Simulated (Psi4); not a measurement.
# wB97X-V/def2-TZVP (core potential) run of IBr (iodine monobromide)

Aim: the energy change on altering one bond length of IBr (iodine monobromide) at wB97X-V/def2-TZVP (core potential), from 2 runs. 

The results are computed with Psi4 1.11.

12 further runs of the same task are left out: 10 that didn't finish, 2 set aside as unsound or not needed.

**The experiment to reproduce.**

NIST CCCBDB quotes, for the gas: dipole moment 0.74 D.

The results are compared with them further down.

### Step 1. The structure to begin with

IBr: 2 atoms, total charge 0, spin state singlet. As SMILES, `BrI`. The coordinates come from a PBE0-D4/def2-TZVP relaxation.

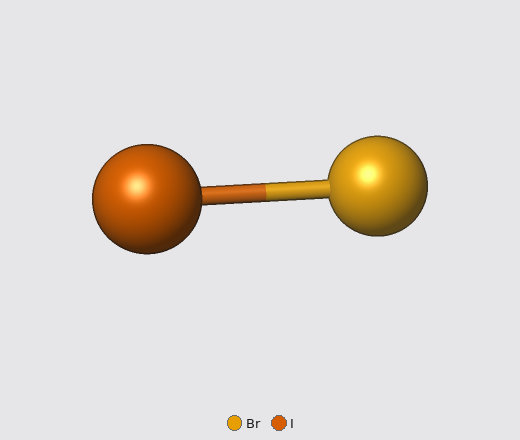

The structure, seen from a chosen angle (bromine amber, iodine orange).

### Step 2. A single-point energy at wB97X-V/def2-TZVP (core potential)

input.json

```json
{
  "schema_name": "qcschema_input",
  "schema_version": 1,
  "molecule": {
    "schema_name": "qcschema_molecule",
    "schema_version": 2,
    "symbols": ["Br", "I"],
    "geometry": [0.0, 0.0, -0.00546131, 0.0, 0.0, 4.65035143],
    "molecular_charge": 0,
    "molecular_multiplicity": 1,
    "fix_symmetry": "c1",
    "fix_com": true,
    "fix_orientation": true
  },
  "driver": "energy",
  "model": {
    "method": "wb97x-v",
    "basis": "def2-TZVP"
  },
  "keywords": {
    "puream": true,
    "e_convergence": 1e-09,
    "d_convergence": 1e-08,
    "scf_type": "pk",
    "dft_radial_points": 99,
    "dft_spherical_points": 590
  }
}
```

Launch:

```bash
$ psi4 --qcschema input.json -n 1 --memory 2200MB
```

stdout:

```text
[...]
    !!!  WARNING: ECP capability is in beta. Please check occupations closely.  !!!
[...]
  Running in c1 symmetry.
[...]
  Nuclear repulsion =  187.937111920871615
[...]
  Multiplicity = 1
[...]
  Nalpha       = 30
  Nbeta        = 30
[...]
    Number of basis functions: 98
[...]
   @RKS iter   1: -2871.26449151644056   -3.89081e+00   1.53068e-02 DIIS/ADIIS
[...]
   @RKS iter  11: -2871.61876199527433   -1.77351e-11   9.80601e-09 DIIS
[...]
    Orbital Energies [Eh]
    ---------------------
    Doubly Occupied:
       1A   -482.680318     2A    -62.554476     3A    -56.361224
       4A    -56.356368     5A    -56.356368     6A     -8.823349
       7A     -6.985207     8A     -6.656038     9A     -6.640769
      10A     -6.640769    11A     -5.021278    12A     -5.002359
      13A     -5.002359    14A     -2.776917    15A     -2.772788
      16A     -2.772788    17A     -2.760920    18A     -2.760920
      19A     -2.073519    20A     -2.067716    21A     -2.067716
      22A     -2.052017    23A     -2.052016    24A     -0.942872
      25A     -0.810776    26A     -0.491974    27A     -0.450678
      28A     -0.450678    29A     -0.364565    30A     -0.364565
[...]
  @RKS Final Energy: -2871.61876199527433
   => Energetics <=
    Nuclear Repulsion Energy =            187.9371119208716152
    One-Electron Energy =               -4474.4140034257734442
    Two-Electron Energy =                1501.5780631096258730
    DFT Exchange-Correlation Energy =     -86.9615259029559553
    Empirical Dispersion Energy =           0.0000000000000000
    VV10 Nonlocal Energy =                  0.2415923029577235
    Total Energy =                      -2871.6187619952743262
[...]
 Multipole Moments:
 ------------------------------------------------------------------------------------
     Multipole            Electronic (a.u.)      Nuclear  (a.u.)        Total (a.u.)
 ------------------------------------------------------------------------------------
 L = 1.  Multiply by 2.5417464519 to convert [e a0] to [Debye]
 Dipole X            :         -0.0000000            0.0000000           -0.0000000
 Dipole Y            :         -0.0000001            0.0000000           -0.0000001
 Dipole Z            :       -115.7569489          116.0676399            0.3106910
 Magnitude           :                                                    0.3106910
[...]
```

The result, in JSON:

```text
{
 "driver": "energy",
 "model": {
  "method": "wb97x-v",
  "basis": "def2-TZVP"
 },
 "success": true,
 "return_result": -2871.6187619952743,
 "properties": {
  "calcinfo_nbasis": 98,
  "calcinfo_nmo": 98,
  "calcinfo_nalpha": 30,
  "calcinfo_nbeta": 30,
  "calcinfo_natom": 2,
  "nuclear_repulsion_energy": 187.93711192087162,
  "return_energy": -2871.6187619952743,
  "scf_one_electron_energy": -4474.414003425773,
  "scf_two_electron_energy": 1501.5780631096259,
  "scf_vv10_energy": 0.2415923029577235,
  "scf_xc_energy": -86.96152590295596,
  "scf_dipole_moment": [-2.798323160592694e-09, -5.540837527385217e-08, 0.31069097431711157],
  "scf_total_energy": -2871.6187619952743,
  "scf_iterations": 11
 }
}
```

Run time: 15 s. Hardware: 1 thread of AMD EPYC 7B13 (Zen 3), shared host; peak memory 0.73 GiB.

### Step 3. The distorted shape at the same level

job.in

```
memory 2.2 GB

molecule molecule1 {
  0 1
  Br
  I 1 5.4202
  units angstrom
  symmetry c1
  no_reorient
  no_com
}

set globals {
  basis def2-TZVP
  reference rks
  puream true
  e_convergence 1e-09
  d_convergence 1e-06
  scf_type pk
  dft_radial_points 99
  dft_spherical_points 590
  level_shift 0.3
  level_shift_cutoff 1e-09
  maxiter 150
}

E, wfn = energy("wb97x-v", return_wfn=True)
```

Launch:

```bash
$ psi4 -i job.in -o job.out -n 1
```

job.out:

```text
[...]
    !!!  WARNING: ECP capability is in beta. Please check occupations closely.  !!!
[...]
  Running in c1 symmetry.
[...]
  Nuclear repulsion =   85.426747968017779
[...]
  Multiplicity = 1
[...]
  Nalpha       = 30
  Nbeta        = 30
[...]
    Number of basis functions: 98
[...]
   @RKS iter   1: -2870.84579322089121   -3.97948e+00   1.64645e-02 DIIS/ADIIS/SHIFT
[...]
   @RKS iter  55: -2871.43137609364521    9.32232e-10   4.97143e-07 DIIS/SHIFT
[...]
    Orbital Energies [Eh]
    ---------------------
    Doubly Occupied:
       1A   -482.663242     2A    -62.537484     3A    -56.344542
       4A    -56.339235     5A    -56.339227     6A     -8.805828
       7A     -7.000068     8A     -6.639556     9A     -6.622783
      10A     -6.622764    11A     -5.037111    12A     -5.016611
      13A     -5.016549    14A     -2.759898    15A     -2.755608
      16A     -2.755594    17A     -2.742693    18A     -2.742692
      19A     -2.088222    20A     -2.082586    21A     -2.082527
      22A     -2.065704    23A     -2.065703    24A     -0.872090
      25A     -0.840184    26A     -0.403489    27A     -0.403111
      28A     -0.397109    29A     -0.396364    30A     -0.336873
[...]
  @RKS Final Energy: -2871.43137609364521
   => Energetics <=
    Nuclear Repulsion Energy =             85.4267479680177786
    One-Electron Energy =               -4269.7512832311322200
    Two-Electron Energy =                1399.5209130892856138
    DFT Exchange-Correlation Energy =     -86.8736990984183706
    Empirical Dispersion Energy =           0.0000000000000000
    VV10 Nonlocal Energy =                  0.2459451786028223
    Total Energy =                      -2871.4313760936452127
[...]
 Multipole Moments:
 ------------------------------------------------------------------------------------
     Multipole            Electronic (a.u.)      Nuclear  (a.u.)        Total (a.u.)
 ------------------------------------------------------------------------------------
 L = 1.  Multiply by 2.5417464519 to convert [e a0] to [Debye]
 Dipole X            :          0.0000099            0.0000000            0.0000099
 Dipole Y            :          0.0000004            0.0000000            0.0000004
 Dipole Z            :        123.9147216         -122.8538174            1.0609042
 Magnitude           :                                                    1.0609042
[...]
```

Wall time 44 s (1 thread of AMD EPYC 7B13 (Zen 3), shared host); peak memory 0.68 GiB.

### Step 4. Summary of results

Level: wB97X-V/def2-TZVP (core potential).

| quantity | value |
| --- | --- |
| first shape: total energy | -2871.61876 Eh |
| first shape: dipole moment | 0.79 D |
| first shape: HOMO energy | -9.92 eV |
| first shape: LUMO energy | -1.45 eV |
| first shape: HOMO–LUMO gap | 8.47 eV |
| distorted shape: total energy | -2871.43138 Eh |
| distorted shape: dipole moment | 2.70 D |
| distorted shape: HOMO energy | -9.17 eV |
| energy change with the Br1–I2 bond stretched from 2.464 to 5.420 Å | 5.099 eV |

In words: One bond (distorted shape) is far stretched, which a spin-restricted single reference describes badly; a broken-symmetry solution may lie lower. With the Br1–I2 bond stretched from 2.464 to 5.420 Å the energy rises by 5.10 eV (492 kJ/mol). The first shape isn't relaxed at this level, so the change isn't measured from a minimum. A restricted reference can't describe the breaking bond well at this length. The measured dipole moment is 0.74 D (NIST CCCBDB); the computed value is 0.05 D (7 %) too high.
